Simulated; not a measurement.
**Run report: Cu, geometry relaxation (part 1 of 2)**

- system: Cu (P6₃/mmc, 6 atoms in the cell)
- method: DFT r2SCAN, scalar-relativistic, plane waves, PAW, no spin polarisation

The structure derives from a Materials Project entry. It belongs to a series of runs on one base structure; here: 0 of 6 Cu sites taken by Ag, cell and atoms relaxed.

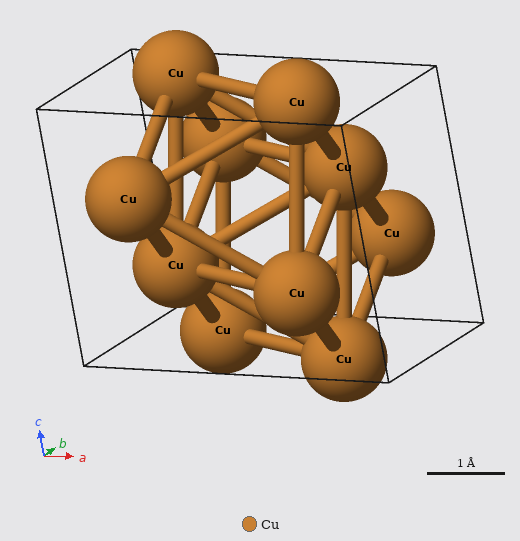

**Figure 1.** The starting structure (ball-and-stick view of the cell of the calculation, seen slightly off an axis). An atom can appear more than once, as a periodic image.

Summary

```csv
quantity,value
outcome,converged
space group (tolerance 0.01 Å),P6₃/mmc (194)
electrons treated,114
free energy,−39787.3791 eV
Fermi energy,17.204 eV
gap on the k-point mesh,none (metallic)
pressure,0.01 GPa
final volume,68.70 Å³
largest force (length of the vector) at the end,under 0.001 eV/Å
final cell,"a = 4.150 Å, b = 4.372 Å, c = 4.372 Å, α = 120.00°, β = 90.00°, γ = 90.00°"
hardware,"1 thread of Intel Xeon @ 2.50GHz (Skylake/Cascade Lake), 189 GiB of memory available, shared host"
wall time,6.1 min
peak memory,0.78 GiB
```

The input
```yaml
crystal:
  lattice:
    - [0.0, 0.0, 4.1298555581]
    - [3.7957540907, 2.1914796461, 0.0]
    - [-3.7957540907, 2.1914796461, 0.0]
  atoms:
    - { symbol: Cu, position: [0.25, 0.3333333333, 0.3333333333] }
    - { symbol: Cu, position: [0.25, 0.6666666667, 0.0] }
    - { symbol: Cu, position: [0.25, 0.0, 0.6666666667] }
    - { symbol: Cu, position: [0.75, 0.3333333333, 1.0] }
    - { symbol: Cu, position: [0.75, 0.6666666667, 0.6666666667] }
    - { symbol: Cu, position: [0.75, 0.0, 0.3333333333] }
basis:
  ecutwfc: 500
kpoints:
  mp_grid: { grid: [8, 12, 12] }
hamiltonian:
  xc: r2scan
scf:
  occupations: { method: gaussian, width: 0.1 }
output:
  forces: true
  stress: true
  eigenvalues: true
relax:
  adjacent_minimum: "off"
  f_tol: 0.015
  max_steps: 60
  cell: { stress_tol: 0.15 }
```

Launched with:
```bash
dft run input.yaml --threads 1 --pin off --max-ram 2560MiB --backend cpu --events-out ev --progress --plain --runs-dir out
```

Log
```
Engine: dft, x86_64-unknown-linux-gnu
Pseudopotentials: kind: paw
Pseudopotential: Cu, paw, valence charge 19, recommended cutoff 500 eV (meta_gga), Cu.paw
Functional definition: r2SCAN
  parameter k0 = 0.174
  parameter k1 = 0.065
  parameter a1 = 4.9479
  exchange = r2scan_x(k0 = k0, k1 = k1, a1 = a1)
  correlation = r2scan_c
Crystal: 6 atoms, lattice volume = 68.707 Å³
Basis set: ecut = 500 eV, 1701 PW (Γ), exchange–correlation on 128×128×128 points (64 copies of the dense FFT grid, shifted against one another)
Bands: 69, of which v1, the nominal top of the filled ones, is band 57 counted from 1 (56 counted from 0)
Symmetry: 72 space group operations
Space group: P63/mmc (ITA 194), of the structure as read, at distance tolerance 4.1e-5 Å
k-points: 95 of 1152
Non-local potential: Cu, projectors of the file, l = 0: 3, l = 1: 2, l = 2: 3, l = 3: 1
PAW form: soft (Blöchl's): semilocal exchange-correlation on the pseudo side does not see the compensation charge
PAW frozen core: Cu, regenerated for the run's functional (the file was generated under x = pbe(κ = 0.804, μ = 0.2195149727645171), c = pbe(β = 0.06672455060314922))
PAW one-centre angular grid: Cu, 590 points (default); XC on 160 Gauss nodes
Initial density: superposition of atomic densities (neutral atoms: chi_scale 0, normalization atom), corrected by the library's trained network
Initial wavefunctions: pseudopotential atomic-orbital guess
Functional: x = r2scan, c = r2scan; τ floored in thin density (d = 2e-4 eV/Å³)
SCF iter   1: F=—  HF=-39787.484411 eV  |F-HF|=—  |Δ(HF+E_count)|=         —  Δρ=3.99e-2  dr2=5.97e-1  dr2_τ=4.33e-3  ethr=1.77e-3  ⟨swp⟩=5.0  Hψ=20990  notcnv=0  defer=105
preconditioner: auto → Kerker (q_TF=auto, 2.969 Å⁻¹)  [metal: Δε(μ)=0.043 eV  Ē_g=11.276 eV  σ=0.100 eV  W_gap=0.24  n_scr=26 (ndim 8)  ℏωp=36.4 eV  f_vac=0.000  D(μ)=1.19/eV (n_scr^D=8)]
SCF iter   2: F=—  HF=-39787.419865 eV  |F-HF|=—  |Δ(HF+E_count)|=   6.45e-2  Δρ=1.07e-2  dr2=2.72e-2  dr2_τ=7.04e-3  ethr=5.24e-4  ⟨swp⟩=2.0  Hψ=11149  notcnv=0  defer=542
SCF iter   3: F=—  HF=-39787.386675 eV  |F-HF|=—  |Δ(HF+E_count)|=   3.32e-2  Δρ=9.39e-3  dr2=4.03e-2  dr2_τ=2.53e-4  ethr=2.38e-5  ⟨swp⟩=2.0  Hψ=12027  notcnv=0  defer=542
SCF iter   4: F=—  HF=-39787.376711 eV  |F-HF|=—  |Δ(HF+E_count)|=   9.96e-3  Δρ=1.58e-3  dr2=1.46e-3  dr2_τ=8.25e-5  ethr=2.38e-5  ⟨swp⟩=1.3  Hψ=7697  notcnv=0  defer=542
SCF iter   5: F=—  HF=-39787.377543 eV  |F-HF|=—  |Δ(HF+E_count)|=   8.32e-4  Δρ=7.17e-4  dr2=2.98e-4  dr2_τ=4.44e-6  ethr=1.28e-6  ⟨swp⟩=2.0  Hψ=9104  notcnv=0  defer=538
SCF iter   6: F=—  HF=-39787.377547 eV  |F-HF|=—  |Δ(HF+E_count)|=   4.05e-6  Δρ=1.30e-4  dr2=1.11e-5  dr2_τ=1.03e-7  ethr=2.62e-7  ⟨swp⟩=2.0  Hψ=8748  notcnv=0  defer=538
SCF iter   7: F=—  HF=-39787.377540 eV  |F-HF|=—  |Δ(HF+E_count)|=   7.72e-6  Δρ=3.23e-5  dr2=5.49e-7  dr2_τ=5.44e-9  ethr=9.70e-9  ⟨swp⟩=2.0  Hψ=8878  notcnv=0  defer=538
SCF iter   8: F=-39787.377540 eV  HF=-39787.377540 eV  |F-HF|=6.50e-9  |Δ(HF+E_count)|=   2.00e-7  Δρ=7.54e-6  dr2=2.58e-8  dr2_τ=1.21e-10  ethr=8.77e-11  ⟨swp⟩=8.2  Hψ=30871  notcnv=0
SCF 1 converged in 8 iterations: F = -39787.377540 eV  dr2 = 2.58e-8
  greatest PAW one-centre occupation: 1.000 electrons in one spin orbital (limit 2), on the Cu atom at site 5 (counted from 0), in its partial waves of l = 0
relax step   1: F+E_penalty+E_count = -39787.37753980 eV  Δ(F+E_penalty+E_count) = +0.000e0 eV  max|allowed force component| = 9.869e-17 eV/Å  Δτ_max = 0.0000 Å  P = -0.012 GPa  Ω = 68.707 Å³  (8 SCF iters, dr2 threshold 1.00e-7 eV, accepted)
Crystal: 6 atoms, lattice volume = 68.704 Å³
Initial density: handed on by an earlier stage of this run
Initial wavefunctions: those handed on with the density
iter 1 solved again at ethr=1.67e-8 eV; its pass at ethr=3.10e-3 eV (dr2=1.90e-5 eV) is discarded
SCF iter   1: F=—  HF=-39787.378014 eV  |F-HF|=—  |Δ(HF+E_count)|=         —  Δρ=2.04e-4  dr2=1.73e-5  dr2_τ=3.66e-4  ethr=1.67e-8  ⟨swp⟩=3.2  Hψ=28872  notcnv=0
preconditioner: auto → Kerker (q_TF=auto, 2.969 Å⁻¹)  [metal: Δε(μ)=0.019 eV  Ē_g=11.108 eV  σ=0.100 eV  W_gap=0.11  n_scr=26 (ndim 8)  ℏωp=36.4 eV  f_vac=0.000  D(μ)=1.44/eV (n_scr^D=8)]
SCF iter   2: F=—  HF=-39787.378460 eV  |F-HF|=—  |Δ(HF+E_count)|=   4.46e-4  Δρ=5.63e-5  dr2=7.93e-7  dr2_τ=2.18e-7  ethr=1.52e-8  ⟨swp⟩=2.1  Hψ=11989  notcnv=0
SCF iter   3: F=-39787.378461 eV  HF=-39787.378461 eV  |F-HF|=3.07e-7  |Δ(HF+E_count)|=   7.90e-7  Δρ=3.74e-5  dr2=4.22e-7  dr2_τ=1.38e-8  ethr=5.26e-10  ⟨swp⟩=6.3  Hψ=28216  notcnv=0
SCF 2 converged in 3 iterations: F = -39787.378461 eV  dr2 = 4.22e-7
relax step   2: F+E_penalty+E_count = -39787.37846091 eV  Δ(F+E_penalty+E_count) = -9.211e-4 eV  max|allowed force component| = 7.620e-17 eV/Å  Δτ_max = 0.0000 Å  P = -0.007 GPa  Ω = 68.704 Å³  energy of the carried Pulay correction = +1.835e-6 eV  (3 SCF iters, dr2 threshold 6.00e-7 eV, accepted)
Crystal: 6 atoms, lattice volume = 68.697 Å³
iter 1 solved again at ethr=5.28e-8 eV; its pass at ethr=3.10e-3 eV (dr2=6.01e-5 eV) is discarded
SCF iter   1: F=—  HF=-39787.377782 eV  |F-HF|=—  |Δ(HF+E_count)|=         —  Δρ=3.66e-4  dr2=5.34e-5  dr2_τ=1.04e-3  ethr=5.28e-8  ⟨swp⟩=3.2  Hψ=29439  notcnv=0
preconditioner: auto → Kerker (q_TF=auto, 2.969 Å⁻¹)  [metal: Δε(μ)=0.052 eV  Ē_g=11.110 eV  σ=0.100 eV  W_gap=0.29  n_scr=26 (ndim 8)  ℏωp=36.4 eV  f_vac=0.000  D(μ)=1.42/eV (n_scr^D=8)]
SCF iter   2: F=—  HF=-39787.379056 eV  |F-HF|=—  |Δ(HF+E_count)|=   1.27e-3  Δρ=1.19e-4  dr2=3.75e-6  dr2_τ=7.05e-7  ethr=4.68e-8  ⟨swp⟩=2.0  Hψ=11988  notcnv=0
SCF iter   3: F=—  HF=-39787.379059 eV  |F-HF|=—  |Δ(HF+E_count)|=   3.38e-6  Δρ=7.84e-5  dr2=1.93e-6  dr2_τ=6.21e-8  ethr=5.26e-10  ⟨swp⟩=6.3  Hψ=29726  notcnv=0
SCF iter   4: F=—  HF=-39787.379061 eV  |F-HF|=—  |Δ(HF+E_count)|=   1.59e-6  Δρ=5.29e-5  dr2=9.48e-7  dr2_τ=2.46e-8  ethr=1.69e-9  ⟨swp⟩=2.0  Hψ=9689  notcnv=0
SCF iter   5: F=-39787.379061 eV  HF=-39787.379061 eV  |F-HF|=2.93e-8  |Δ(HF+E_count)|=   5.75e-7  Δρ=1.15e-5  dr2=6.21e-8  dr2_τ=1.40e-9  ethr=5.26e-10  ⟨swp⟩=5.0  Hψ=26601  notcnv=0
SCF 3 converged in 5 iterations: F = -39787.379061 eV  dr2 = 6.21e-8
relax step   3: F+E_penalty+E_count = -39787.37906132 eV  Δ(F+E_penalty+E_count) = -6.004e-4 eV  max|allowed force component| = 7.543e-17 eV/Å  Δτ_max = 0.0000 Å  P = +0.011 GPa  Ω = 68.697 Å³  energy of the carried Pulay correction = +5.648e-6 eV  (5 SCF iters, dr2 threshold 6.00e-7 eV, accepted)
Initial wavefunctions: pseudopotential atomic-orbital guess (no wavefunctions were taken with the density)
iter 1 solved again at ethr=1.45e-9 eV; its pass at ethr=3.10e-3 eV (dr2=1.66e-6 eV) is discarded
SCF iter   1: F=—  HF=-39787.379003 eV  |F-HF|=—  |Δ(HF+E_count)|=         —  Δρ=1.60e-4  dr2=4.63e-7  dr2_τ=3.95e-8  ethr=1.45e-9  ⟨swp⟩=4.0  Hψ=41319  notcnv=0
preconditioner: auto → Kerker (q_TF=auto, 2.969 Å⁻¹)  [metal: Δε(μ)=0.057 eV  Ē_g=11.110 eV  σ=0.100 eV  W_gap=0.31  n_scr=26 (ndim 8)  ℏωp=36.4 eV  f_vac=0.000  D(μ)=1.41/eV (n_scr^D=8)]
SCF iter   2: F=—  HF=-39787.379051 eV  |F-HF|=—  |Δ(HF+E_count)|=   4.71e-5  Δρ=8.14e-5  dr2=1.23e-7  dr2_τ=1.75e-6  ethr=4.06e-10  ⟨swp⟩=2.0  Hψ=9667  notcnv=0
SCF iter   3: F=—  HF=-39787.379074 eV  |F-HF|=—  |Δ(HF+E_count)|=   2.34e-5  Δρ=2.65e-5  dr2=5.74e-8  dr2_τ=1.52e-7  ethr=1.08e-10  ⟨swp⟩=2.2  Hψ=10208  notcnv=0
SCF iter   4: F=—  HF=-39787.379076 eV  |F-HF|=—  |Δ(HF+E_count)|=   2.22e-6  Δρ=3.76e-6  dr2=6.82e-9  dr2_τ=2.47e-10  ethr=5.04e-11  ⟨swp⟩=2.0  Hψ=9697  notcnv=0
SCF iter   5: F=-39787.379076 eV  HF=-39787.379076 eV  |F-HF|=8.15e-10  |Δ(HF+E_count)|=   5.97e-9  Δρ=6.97e-7  dr2=2.37e-10  dr2_τ=6.17e-11  ethr=1.00e-12  ⟨swp⟩=3.3  Hψ=24826  notcnv=0
SCF 4 converged in 5 iterations: F = -39787.379076 eV  dr2 = 2.37e-10
relax step   4: F+E_penalty+E_count = -39787.37907614 eV  Δ(F+E_penalty+E_count) = -1.481e-5 eV  max|allowed force component| = 7.556e-17 eV/Å  Δτ_max = 0.0000 Å  P = +0.010 GPa  Ω = 68.697 Å³  stress off target by 1.19e-2 GPa  SCF on the basis re-selected at this cell (its energy is not comparable with the rows above)  (5 SCF iters)
```

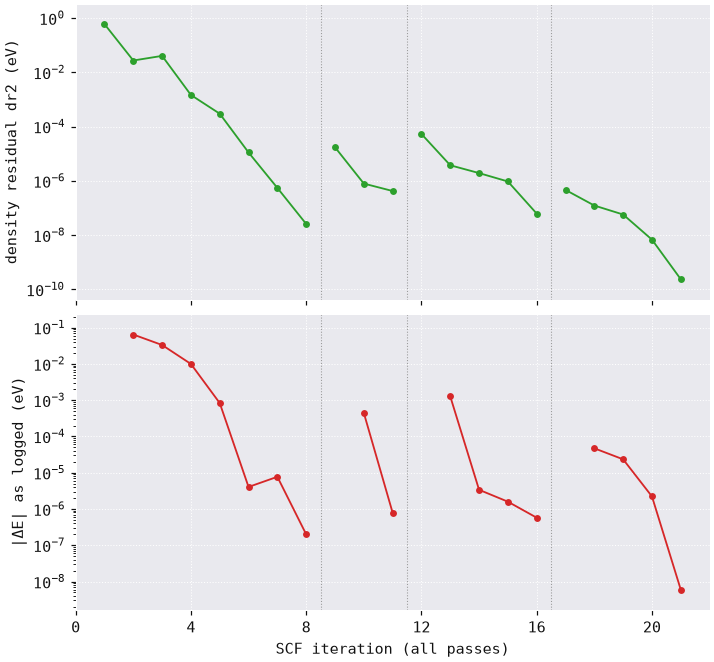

**Figure 2.** Convergence of the self-consistent field: density residual dr2 and size of the energy change against the SCF iteration. The dotted lines part the SCF passes of the relaxation: geometry steps, rejected trials and re-solves on a re-selected basis. The passes take 8, 3, 5 and 5 iterations.

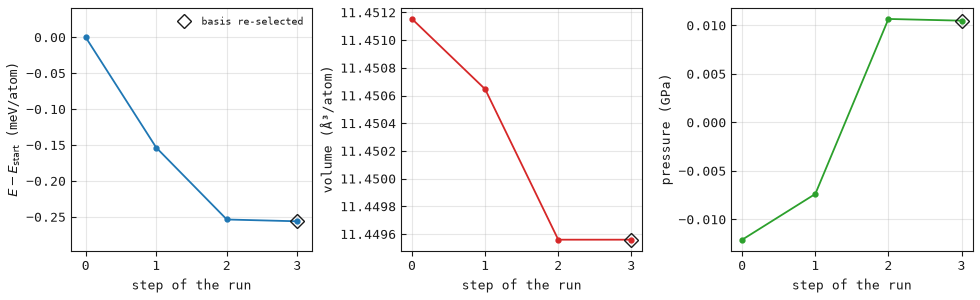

**Figure 3.** Progress of the relaxation, step by step (the first geometry is step 0 here and step 1 in the log). Over 2 geometry steps the energy falls by 0.3 meV per atom. All forces vanish by symmetry, so only the cell relaxes. Pressure: −0.01 GPa at the start and 0.01 GPa at the end. The atoms keep their places relative to the cell (all moves are under 0.005 Å). Among the contacts that change: Cu1–Cu2 2.531 → 2.524 Å, Cu1–Cu4 2.530 → 2.536 Å. The space group stays P6_3/mmc (No. 194). A last SCF at the same geometry on a re-selected plane-wave basis shifts the energy by next to nothing (0.0 meV per atom). (Atoms are counted from 1 in the order of the input.)
